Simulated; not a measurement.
# NbBiF: what a guessed cell relaxes into, part 2 of 3

Aim: relax a trial structure of NbBiF and see where it ends.

DFT PBE, scalar-relativistic, plane waves, PAW. The steps go on from the part before.

**3. A loose first relaxation**

The input, input.yaml:

```yaml
crystal:
  lattice:
    - [3.84412635, 0.0, 0.0]
    - [0.0, 3.84412635, 0.0]
    - [0.0, 0.0, 3.8992691]
  atoms:
    - { symbol: Nb, position: [0.0, 0.0, 0.0] }
    - { symbol: Bi, position: [0.5, 0.5, 0.5] }
    - { symbol: F, position: [0.5, 0.5, 0.0] }
basis:
  ecutwfc: 420
kpoints:
  mp_grid: { grid: [4, 4, 4] }
hamiltonian:
  xc: pbe
scf:
  occupations: { method: gaussian, width: 0.1 }
  lower_state_search: "off"
output:
  forces: true
  stress: true
  eigenvalues: true
relax:
  adjacent_minimum: "off"
  f_tol: 0.04
  max_steps: 70
  cell: { stress_tol: 0.4 }
```

Command:

```sh
> dft run input.yaml --threads 1 --pin off --max-ram 2560MiB --backend cpu --events-out ev --progress --plain --runs-dir out
```

The log of the run:

```text
Warning: RAYON_NUM_THREADS=1 ignored (pool sized by the plan → 1); use --threads N
Engine: dft, aarch64-unknown-linux-gnu
Pseudopotentials: kind: paw
Pseudopotential: Nb, paw, valence charge 13, recommended cutoff 420 eV (normal), Nb.paw
Pseudopotential: Bi, paw, valence charge 15, recommended cutoff 420 eV (normal), Bi.paw
Pseudopotential: F, paw, valence charge 7, recommended cutoff 420 eV (normal), F.paw
Functional definition: PBE
  parameter kappa = 0.804
  parameter beta = 0.06672455060314922
  exchange = pbe_x(kappa = kappa, mu = beta*pi^2/3)
  correlation = pbe_c(beta = beta)
Crystal: 3 atoms, lattice volume = 57.621 Å³
Basis set: ecut = 420 eV, 1141 PW (Γ), exchange–correlation on 54×54×54 points (8 copies of the dense FFT grid, shifted against one another)
Bands: 22, of which v1, the nominal top of the filled ones, is band 18 counted from 1 (17 counted from 0)
Symmetry: 16 space group operations
Space group: P4/mmm (ITA 123), of the structure as read, at distance tolerance 3.9e-5 Å
k-points: 18 of 64
Non-local potential: Nb, projectors of the file, l = 0: 3, l = 1: 2, l = 2: 2, l = 3: 1
Non-local potential: Bi, projectors of the file, l = 0: 2, l = 1: 2, l = 2: 2, l = 3: 2
Non-local potential: F, projectors of the file, l = 0: 2, l = 1: 2, l = 2: 1
PAW form: soft (Blöchl's): semilocal exchange-correlation on the pseudo side does not see the compensation charge
PAW one-centre angular grid: Nb, 590 points (default); XC on 64 Gauss nodes
PAW one-centre angular grid: Bi, 590 points (default); XC on 64 Gauss nodes
PAW one-centre angular grid: F, 110 points (default); XC on 64 Gauss nodes
Initial density: superposition of atomic densities (neutral atoms: chi_scale 0, normalization atom), corrected by the library's trained network
Initial wavefunctions: pseudopotential atomic-orbital guess
Functional: x = pbe(κ = 0.804, μ = 0.2195149727645171), c = pbe(β = 0.06672455060314922)
SCF iter   1: F=—  HF=-17750.929078 eV  |F-HF|=—  |Δ(HF+E_count)|=         —  Δρ=1.21e-2  dr2=1.17e-1  ethr=1.77e-3  ⟨swp⟩=5.7  Hψ=1827  notcnv=0
preconditioner: auto → Kerker (q_TF=auto, 2.511 Å⁻¹)  [metal: Δε(μ)=0.061 eV  Ē_g=14.354 eV  σ=0.100 eV  W_gap=0.32  n_scr=18 (ndim 8)  ℏωp=24.5 eV  f_vac=0.000  D(μ)=2.46/eV (n_scr^D=18)]
SCF iter   2: F=—  HF=-17750.910214 eV  |F-HF|=—  |Δ(HF+E_count)|=   1.89e-2  Δρ=6.38e-3  dr2=2.07e-2  ethr=3.34e-4  ⟨swp⟩=1.9  Hψ=577  notcnv=0  defer=1
SCF iter   3: F=—  HF=-17750.907518 eV  |F-HF|=—  |Δ(HF+E_count)|=   2.70e-3  Δρ=2.57e-3  dr2=4.21e-3  ethr=5.92e-5  ⟨swp⟩=1.9  Hψ=440  notcnv=0  defer=1
SCF iter   4: F=—  HF=-17750.907076 eV  |F-HF|=—  |Δ(HF+E_count)|=   4.42e-4  Δρ=9.42e-4  dr2=6.49e-4  ethr=1.20e-5  ⟨swp⟩=2.1  Hψ=539  notcnv=0  defer=1
SCF iter   5: F=—  HF=-17750.906988 eV  |F-HF|=—  |Δ(HF+E_count)|=   8.74e-5  Δρ=3.40e-4  dr2=8.68e-5  ethr=1.85e-6  ⟨swp⟩=2.1  Hψ=502  notcnv=0  defer=1
SCF iter   6: F=—  HF=-17750.906686 eV  |F-HF|=—  |Δ(HF+E_count)|=   3.02e-4  Δρ=8.66e-5  dr2=4.79e-6  ethr=2.48e-7  ⟨swp⟩=2.0  Hψ=551  notcnv=0  defer=1
SCF iter   7: F=—  HF=-17750.906686 eV  |F-HF|=—  |Δ(HF+E_count)|=   1.01e-7  Δρ=1.88e-5  dr2=2.10e-7  ethr=1.37e-8  ⟨swp⟩=2.4  Hψ=600  notcnv=0  defer=1
SCF iter   8: F=-17750.906686 eV  HF=-17750.906686 eV  |F-HF|=2.35e-9  |Δ(HF+E_count)|=   2.82e-8  Δρ=4.62e-6  dr2=7.45e-9  ethr=2.86e-10  ⟨swp⟩=5.7  Hψ=1640  notcnv=0
SCF 1 converged in 8 iterations: F = -17750.906686 eV  dr2 = 7.45e-9
relax step   1: F+E_penalty+E_count = -17750.90668619 eV  Δ(F+E_penalty+E_count) = +0.000e0 eV  max|allowed force component| = 2.067e-28 eV/Å  Δτ_max = 0.0000 Å  P = +23.512 GPa  Ω = 57.621 Å³  (8 SCF iters, dr2 threshold 1.00e-7 eV, accepted)
Crystal: 3 atoms, lattice volume = 59.937 Å³
Basis set: ecut = 420 eV, 1189 PW (Γ), exchange–correlation on 54×54×54 points (8 copies of the dense FFT grid, shifted against one another)
Initial density: handed on by an earlier stage of this run
Initial wavefunctions: those handed on with the density
iter 1 solved again at ethr=1.58e-4 eV; its pass at ethr=3.10e-3 eV (dr2=5.52e-2 eV) is discarded
SCF iter   1: F=—  HF=-17752.055691 eV  |F-HF|=—  |Δ(HF+E_count)|=         —  Δρ=7.08e-3  dr2=5.58e-2  ethr=1.58e-4  ⟨swp⟩=1.2  Hψ=2338  notcnv=0
preconditioner: auto → Kerker (q_TF=auto, 2.494 Å⁻¹)  [metal: Δε(μ)=0.048 eV  Ē_g=14.035 eV  σ=0.100 eV  W_gap=0.26  n_scr=18 (ndim 8)  ℏωp=24.0 eV  f_vac=0.000  D(μ)=2.63/eV (n_scr^D=26)]
SCF iter   2: F=—  HF=-17752.045456 eV  |F-HF|=—  |Δ(HF+E_count)|=   1.02e-2  Δρ=4.35e-3  dr2=2.15e-2  ethr=1.58e-4  ⟨swp⟩=1.2  Hψ=400  notcnv=0
SCF iter   3: F=—  HF=-17752.038897 eV  |F-HF|=—  |Δ(HF+E_count)|=   6.56e-3  Δρ=1.51e-3  dr2=3.83e-3  ethr=6.14e-5  ⟨swp⟩=1.9  Hψ=457  notcnv=0
SCF iter   4: F=—  HF=-17752.037828 eV  |F-HF|=—  |Δ(HF+E_count)|=   1.07e-3  Δρ=9.60e-4  dr2=3.83e-4  ethr=1.10e-5  ⟨swp⟩=2.0  Hψ=518  notcnv=0
SCF iter   5: F=—  HF=-17752.037764 eV  |F-HF|=—  |Δ(HF+E_count)|=   6.37e-5  Δρ=3.43e-4  dr2=3.97e-5  ethr=1.09e-6  ⟨swp⟩=2.1  Hψ=617  notcnv=0
SCF iter   6: F=—  HF=-17752.037423 eV  |F-HF|=—  |Δ(HF+E_count)|=   3.41e-4  Δρ=7.08e-5  dr2=2.35e-6  ethr=1.14e-7  ⟨swp⟩=2.1  Hψ=619  notcnv=0
SCF iter   7: F=-17752.037424 eV  HF=-17752.037424 eV  |F-HF|=4.13e-9  |Δ(HF+E_count)|=   8.11e-7  Δρ=1.52e-5  dr2=1.40e-7  ethr=8.57e-10  ⟨swp⟩=3.3  Hψ=1732  notcnv=0
SCF 2 converged in 7 iterations: F = -17752.037424 eV  dr2 = 1.40e-7
relax step   2: F+E_penalty+E_count = -17752.03742419 eV  Δ(F+E_penalty+E_count) = -1.131e0 eV  max|allowed force component| = 3.469e-29 eV/Å  Δτ_max = 0.0000 Å  P = +11.858 GPa  Ω = 59.937 Å³  energy of the carried Pulay correction = -2.457e-3 eV  (7 SCF iters, dr2 threshold 3.00e-7 eV, accepted)
Crystal: 3 atoms, lattice volume = 60.191 Å³
Basis set: ecut = 420 eV, 1191 PW (Γ), exchange–correlation on 54×54×54 points (8 copies of the dense FFT grid, shifted against one another)
iter 1 solved again at ethr=7.80e-5 eV; its pass at ethr=3.10e-3 eV (dr2=2.73e-2 eV) is discarded
SCF iter   1: F=—  HF=-17752.844143 eV  |F-HF|=—  |Δ(HF+E_count)|=         —  Δρ=8.63e-3  dr2=2.72e-2  ethr=7.80e-5  ⟨swp⟩=1.5  Hψ=2309  notcnv=0
preconditioner: auto → Resta (q_TF=auto, 2.493 Å⁻¹)  ε∞=4.0  [insulator: Δε(μ)=0.145 eV  Ē_g=13.890 eV  σ=0.100 eV  W_gap=0.67  n_scr=18 (ndim 8)  ℏωp=23.9 eV  f_vac=0.000  D(μ)=2.03/eV (n_scr^D=18)  ε∞_Penn≈4.0]
SCF iter   2: F=—  HF=-17752.839355 eV  |F-HF|=—  |Δ(HF+E_count)|=   4.79e-3  Δρ=4.15e-3  dr2=8.16e-3  ethr=7.76e-5  ⟨swp⟩=2.0  Hψ=431  notcnv=0
SCF iter   3: F=—  HF=-17752.837937 eV  |F-HF|=—  |Δ(HF+E_count)|=   1.42e-3  Δρ=1.03e-3  dr2=5.17e-4  ethr=2.33e-5  ⟨swp⟩=1.9  Hψ=438  notcnv=0
SCF iter   4: F=—  HF=-17752.837853 eV  |F-HF|=—  |Δ(HF+E_count)|=   8.46e-5  Δρ=1.91e-4  dr2=1.73e-5  ethr=1.48e-6  ⟨swp⟩=2.2  Hψ=617  notcnv=0
SCF iter   5: F=—  HF=-17752.837526 eV  |F-HF|=—  |Δ(HF+E_count)|=   3.27e-4  Δρ=4.15e-5  dr2=5.75e-7  ethr=4.93e-8  ⟨swp⟩=2.0  Hψ=623  notcnv=0
SCF iter   6: F=-17752.837526 eV  HF=-17752.837526 eV  |F-HF|=7.31e-9  |Δ(HF+E_count)|=   2.09e-7  Δρ=5.89e-6  dr2=1.19e-8  ethr=8.57e-10  ⟨swp⟩=6.2  Hψ=1755  notcnv=0
SCF 3 converged in 6 iterations: F = -17752.837526 eV  dr2 = 1.19e-8
relax step   3: F+E_penalty+E_count = -17752.83752601 eV  Δ(F+E_penalty+E_count) = -8.001e-1 eV  max|allowed force component| = 8.415e-30 eV/Å  Δτ_max = 0.0000 Å  P = +5.640 GPa  Ω = 60.191 Å³  energy of the carried Pulay correction = -2.089e-3 eV  (6 SCF iters, dr2 threshold 3.00e-7 eV, accepted)
[... from here on, the SCF cycles and remarks between the steps are left out ...]
relax step   4: F+E_penalty+E_count = -17753.47006344 eV  Δ(F+E_penalty+E_count) = -6.325e-1 eV  max|allowed force component| = 1.039e-29 eV/Å  Δτ_max = 0.0000 Å  P = +2.883 GPa  Ω = 58.918 Å³  energy of the carried Pulay correction = +3.442e-4 eV  (6 SCF iters, dr2 threshold 3.00e-7 eV, accepted)
relax step   5: F+E_penalty+E_count = -17753.93015975 eV  Δ(F+E_penalty+E_count) = -4.601e-1 eV  max|allowed force component| = 7.363e-30 eV/Å  Δτ_max = 0.0000 Å  P = +1.733 GPa  Ω = 57.155 Å³  energy of the carried Pulay correction = +3.493e-3 eV  (7 SCF iters, dr2 threshold 3.00e-7 eV, accepted)
relax step   6: F+E_penalty+E_count = -17754.19159814 eV  Δ(F+E_penalty+E_count) = -2.614e-1 eV  max|allowed force component| = 6.784e-29 eV/Å  Δτ_max = 0.0000 Å  P = +1.641 GPa  Ω = 55.300 Å³  energy of the carried Pulay correction = +6.840e-3 eV  (6 SCF iters, dr2 threshold 3.00e-7 eV, accepted)
relax step   7: F+E_penalty+E_count = -17754.28353140 eV  Δ(F+E_penalty+E_count) = -9.193e-2 eV  max|allowed force component| = 3.813e-30 eV/Å  Δτ_max = 0.0000 Å  P = -2.138 GPa  Ω = 55.334 Å³  energy of the carried Pulay correction = +7.549e-3 eV  (7 SCF iters, dr2 threshold 3.00e-7 eV, accepted)
relax step   8: F+E_penalty+E_count = -17754.29111889 eV  Δ(F+E_penalty+E_count) = -7.587e-3 eV  max|allowed force component| = 2.196e-29 eV/Å  Δτ_max = 0.0000 Å  P = +0.262 GPa  Ω = 54.026 Å³  energy of the carried Pulay correction = +9.500e-3 eV  (6 SCF iters, dr2 threshold 3.00e-7 eV, accepted)
relax step   9: F+E_penalty+E_count = -17754.29249893 eV  Δ(F+E_penalty+E_count) = -1.380e-3 eV  max|allowed force component| = 1.775e-29 eV/Å  Δτ_max = 0.0000 Å  P = +0.270 GPa  Ω = 54.248 Å³  energy of the carried Pulay correction = +9.068e-3 eV  (5 SCF iters, dr2 threshold 3.00e-7 eV, accepted)
relax step  10: F+E_penalty+E_count = -17754.29267407 eV  Δ(F+E_penalty+E_count) = -1.751e-4 eV  max|allowed force component| = 8.809e-30 eV/Å  Δτ_max = 0.0000 Å  P = -0.013 GPa  Ω = 54.304 Å³  energy of the carried Pulay correction = +9.022e-3 eV  (5 SCF iters, dr2 threshold 3.00e-7 eV, accepted)
relax step  11: F+E_penalty+E_count = -17754.63067728 eV  Δ(F+E_penalty+E_count) = -3.380e-1 eV  max|allowed force component| = 1.735e-29 eV/Å  Δτ_max = 0.0000 Å  P = +5.976 GPa  Ω = 54.304 Å³  stress off target by 1.70e1 GPa  SCF on the basis re-selected at this cell (its energy is not comparable with the rows above)  (8 SCF iters)
relax step  12: F+E_penalty+E_count = -17754.80014726 eV  Δ(F+E_penalty+E_count) = -1.695e-1 eV  max|allowed force component| = 5.128e-30 eV/Å  Δτ_max = 0.0000 Å  P = +3.673 GPa  Ω = 55.405 Å³  energy of the carried Pulay correction = -1.811e-3 eV  (6 SCF iters, dr2 threshold 3.00e-7 eV, accepted)
relax step  13: F+E_penalty+E_count = -17754.87796808 eV  Δ(F+E_penalty+E_count) = -7.782e-2 eV  max|allowed force component| = 2.708e-29 eV/Å  Δτ_max = 0.0000 Å  P = +1.293 GPa  Ω = 56.828 Å³  energy of the carried Pulay correction = -4.026e-3 eV  (7 SCF iters, dr2 threshold 3.00e-7 eV, accepted)
relax step  14: F+E_penalty+E_count = -17754.88900646 eV  Δ(F+E_penalty+E_count) = -1.104e-2 eV  max|allowed force component| = 4.273e-30 eV/Å  Δτ_max = 0.0000 Å  P = +0.215 GPa  Ω = 57.579 Å³  energy of the carried Pulay correction = -5.178e-3 eV  (6 SCF iters, dr2 threshold 3.00e-7 eV, accepted)
relax step  15: F+E_penalty+E_count = -17754.90851764 eV  Δ(F+E_penalty+E_count) = -1.951e-2 eV  max|allowed force component| = 4.273e-30 eV/Å  Δτ_max = 0.0000 Å  P = +0.730 GPa  Ω = 57.579 Å³  stress off target by 1.53e0 GPa  SCF on the basis re-selected at this cell (its energy is not comparable with the rows above)  (7 SCF iters)
relax step  16: F+E_penalty+E_count = -17754.91023364 eV  Δ(F+E_penalty+E_count) = -1.716e-3 eV  max|allowed force component| = 4.142e-30 eV/Å  Δτ_max = 0.0000 Å  P = +0.019 GPa  Ω = 58.110 Å³  energy of the carried Pulay correction = -9.063e-4 eV  (6 SCF iters, dr2 threshold 3.00e-7 eV, accepted)
iter 1 solved again at ethr=3.90e-8 eV; its pass at ethr=3.10e-3 eV (dr2=1.37e-5 eV) is discarded
SCF iter   1: F=—  HF=-17754.911092 eV  |F-HF|=—  |Δ(HF+E_count)|=         —  Δρ=1.06e-4  dr2=6.17e-7  ethr=3.90e-8  ⟨swp⟩=3.7  Hψ=2906  notcnv=0
preconditioner: auto → Kerker (q_TF=auto, 2.507 Å⁻¹)  [metal: Δε(μ)=0.096 eV  Ē_g=14.162 eV  σ=0.100 eV  W_gap=0.42  n_scr=16 (ndim 8)  ℏωp=24.4 eV  f_vac=0.000  D(μ)=2.87/eV (n_scr^D=36)]
SCF iter   2: F=—  HF=-17754.911078 eV  |F-HF|=—  |Δ(HF+E_count)|=   1.41e-5  Δρ=5.07e-5  dr2=1.70e-7  ethr=1.76e-9  ⟨swp⟩=2.0  Hψ=618  notcnv=0
SCF iter   3: F=—  HF=-17754.911081 eV  |F-HF|=—  |Δ(HF+E_count)|=   3.81e-6  Δρ=1.73e-5  dr2=2.51e-8  ethr=4.86e-10  ⟨swp⟩=2.0  Hψ=420  notcnv=0
SCF iter   4: F=—  HF=-17754.911082 eV  |F-HF|=—  |Δ(HF+E_count)|=   3.88e-7  Δρ=1.72e-6  dr2=2.17e-9  ethr=7.18e-11  ⟨swp⟩=2.0  Hψ=587  notcnv=0
SCF iter   5: F=-17754.911082 eV  HF=-17754.911082 eV  |F-HF|=1.27e-10  |Δ(HF+E_count)|=   1.42e-9  Δρ=8.80e-7  dr2=5.46e-10  ethr=5.49e-12  ⟨swp⟩=4.5  Hψ=1310  notcnv=0
SCF 17 converged in 5 iterations: F = -17754.911082 eV  dr2 = 5.46e-10
relax step  17: F+E_penalty+E_count = -17754.91108174 eV  Δ(F+E_penalty+E_count) = -8.481e-4 eV  max|allowed force component| = 5.062e-30 eV/Å  Δτ_max = 0.0000 Å  P = +0.031 GPa  Ω = 58.110 Å³  stress off target by 2.60e-1 GPa  SCF on the basis re-selected at this cell (its energy is not comparable with the rows above)  (5 SCF iters)
basis re-selected at this cell: Δ(F+E_penalty+E_count) = -8.481e-4 eV, ΔP = +0.011 GPa vs the last step (what re-selecting the basis moved, of the pressure what is left beyond the Pulay correction that the steps carried, after the strain that the cell walked since its last selection, with what the two solves' SCF thresholds leave and, on support functions, any second-order correction that the steps lacked; it is no measure of the basis error at this ecutwfc). This SCF's stress stands 2.60e-1 GPa from its target on what of the cell is left free (relax.cell.stress_tol is 4.00e-1 GPa) and its largest allowed force component is 5.06e-30 eV/Å (relax.f_tol is 4.00e-2 eV/Å): within both
SCF converged after 5 iterations
Free energy (F): -17754.911082 eV
Harris-Foulkes:  -17754.911082 eV  (|F-HF|=1.27e-10)
Internal energy: -17754.896709 eV  (E = F + TS)
E sigma→0 (E₀):  -17754.903895 eV
Entropy (-TS):   -0.014373 eV (-4.791 meV/atom)
Fermi energy:    13.588885 eV
--- Per-component energies (eV) ---
  E_band       = -200.990655
  E_kinetic    = 900.027082
  E_local      = -2779.473185  (includes V_loc(G=0)·N_el)
  E_nonlocal   = 756.289474
  E_hartree    = 918.987701
  E_xc         = -404.080432
  E_vxc        = -456.200001  (∫ρ·V_xc dr)
  E_paw        = -13937.413604  (= ΣΔE_a)
  E_vpaw       = -459.610923  (= ΣTr[D̂ρ^β])
  E_aug_tail   = 0.001608  (compensation charges beyond the density's cutoff)
  E_ewald      = -3209.235353
  E_smearing   = -0.014373  (= −TS)
  E_closure    = 0.000000  (closes the sum)
  Σ components = -17754.911082   (vs F -17754.911082, Δ=0.00e0)
--- Forces (eV/Å), atoms counted from 1 ---
  atom   1  Nb     0.00000000    -0.00000000     0.00000000
  atom   2  Bi     0.00000000     0.00000000     0.00000000
  atom   3  F     -0.00000000    -0.00000000     0.00000000
  max |Σ_I F_I| component: 4.14e-30 eV/Å
--- Stress (GPa, compression-positive) ---
       -0.084152      -0.000000      -0.000000
       -0.000000      -0.084152      -0.000000
       -0.000000      -0.000000       0.259973
  P = ⅓ Tr σ = 0.0306 GPa (0.306 kbar)
--- Band table (eV; the first three rows and the last of 18) ---
  k-point 0: bands = ["-42.6042", "-18.6015", "-18.6015", "-18.5082", "-13.3315", "-9.6896", "-9.5178", "-9.3753", "-9.3753", "-9.3353", "0.8116", "4.9781", "5.3835", "5.3835", "10.6342", "11.6039", "13.3525", "13.9472", "14.0776", "14.0776", "14.4646", "17.1336"]
  k-point 1: bands = ["-42.6042", "-18.6015", "-18.6015", "-18.5087", "-13.3247", "-9.6896", "-9.5294", "-9.3752", "-9.3752", "-9.3353", "0.7226", "5.3878", "5.3878", "5.4315", "10.1906", "10.6337", "13.3681", "13.9017", "13.9017", "14.4636", "15.7868", "17.5268"]
  k-point 2: bands = ["-42.6042", "-18.6016", "-18.6016", "-18.5092", "-13.3179", "-9.6896", "-9.5411", "-9.3750", "-9.3750", "-9.3353", "0.6419", "5.3918", "5.3918", "6.0237", "9.1066", "10.6332", "13.3825", "13.7511", "13.7511", "14.4626", "17.9242", "17.9242"]
  k-point 17: bands = ["-42.5505", "-18.8867", "-18.8867", "-18.4446", "-13.2698", "-9.5374", "-9.4675", "-9.4675", "-9.3722", "-9.2244", "4.0828", "4.9640", "4.9640", "6.8435", "9.8216", "9.8216", "13.4959", "13.6497", "13.7699", "13.7699", "15.9318", "15.9490"]
--- Relaxed structure (14 steps of the walk, 14 accepted, 3 SCFs on fresh bases) ---
  F+E_penalty+E_count = -17754.91108174 eV   max|allowed force component| = 5.062e-30 eV/Å   (the final SCF, on the basis selected at the relaxed cell)
  cell:  # Å, volume = 58.1099 Å³
    - [3.2305281123749126, -2.5427657347655854e-33, 1.313010025041799e-32]
    - [-6.259576425983596e-34, 3.2305281123749126, 2.3091547485327048e-33]
    - [1.4873815622005316e-32, 2.3422788270400754e-33, 5.568045294353272]
  atoms:
    - { symbol: Nb, position: [7.627137992551978e-35, 1.1235606492070882e-35, 4.811135056182202e-36] }
    - { symbol: Bi, position: [0.5, 0.5, 0.5] }
    - { symbol: F, position: [0.5, 0.5, -5.3823490050096776e-36] }
```

It took 23 s on 1 thread of Arm Neoverse V2, shared host; peak memory 0.33 GiB.

Relaxation path:

| step | energy from step 1 (eV/cell) | largest force component (eV/Å) | pressure (GPa) | volume (Å³) |
| --- | --- | --- | --- | --- |
| 1 | 0.0000 | 0.0000 | 23.51 | 57.62 |
| 2 | -1.1307 | 0.0000 | 11.86 | 59.94 |
| 3 | -1.9308 | 0.0000 | 5.64 | 60.19 |
| 4 | -2.5634 | 0.0000 | 2.88 | 58.92 |
| 5 | -3.0235 | 0.0000 | 1.73 | 57.15 |
| 6 | -3.2849 | 0.0000 | 1.64 | 55.30 |
| 7 | -3.3768 | 0.0000 | -2.14 | 55.33 |
| 8 | -3.3844 | 0.0000 | 0.26 | 54.03 |
| 9 | -3.3858 | 0.0000 | 0.27 | 54.25 |
| 10 | -3.3860 | 0.0000 | -0.01 | 54.30 |
| 11 | -3.7240 | 0.0000 | 5.98 | 54.30 |
| 12 | -3.8935 | 0.0000 | 3.67 | 55.40 |
| 13 | -3.9713 | 0.0000 | 1.29 | 56.83 |
| 14 | -3.9823 | 0.0000 | 0.21 | 57.58 |
| 15 | -4.0018 | 0.0000 | 0.73 | 57.58 |
| 16 | -4.0035 | 0.0000 | 0.02 | 58.11 |
| 17 | -4.0044 | 0.0000 | 0.03 | 58.11 |

Step 1 is the start. Steps 11, 15, 17 each repeat the geometry before them on a plane-wave basis chosen anew, so the energy can jump there without any move.

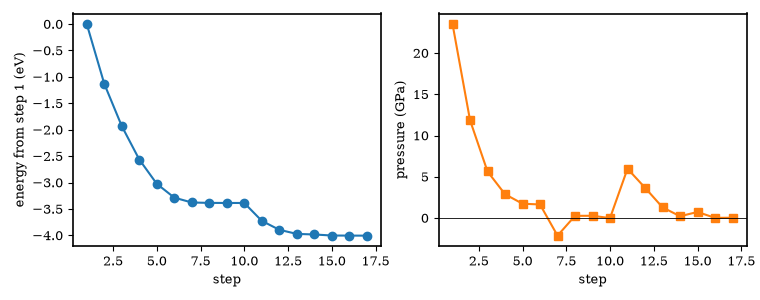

Energy and pressure along the relaxation.

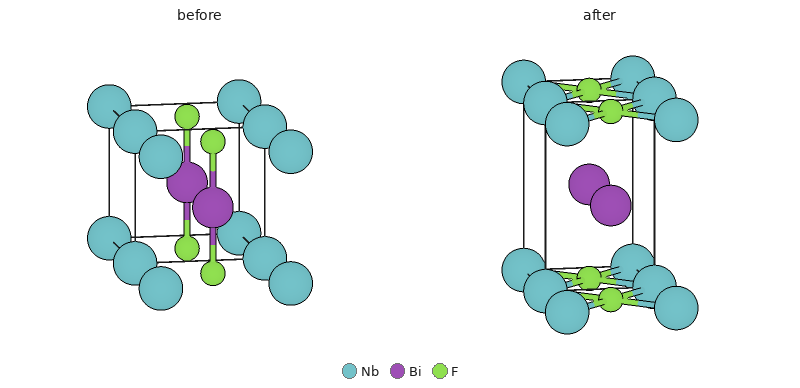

Before and after, at one scale.

|  | before | after | change |
| --- | --- | --- | --- |
| a (Å) | 3.844 | 3.231 | -16.0 % |
| b (Å) | 3.844 | 3.231 | -16.0 % |
| c (Å) | 3.899 | 5.568 | +42.8 % |
| volume (Å³/atom) | 19.21 | 19.37 | +0.8 % |
| shortest distance (Å) | 1.950 | 2.284 | +17.2 % |
| space group (0.01 Å) | P4/mmm | P4/mmm | same |

Forces and stress were held to the start's 16 operations: a distortion of lower symmetry was not tested.

[end of part 2 of 3]
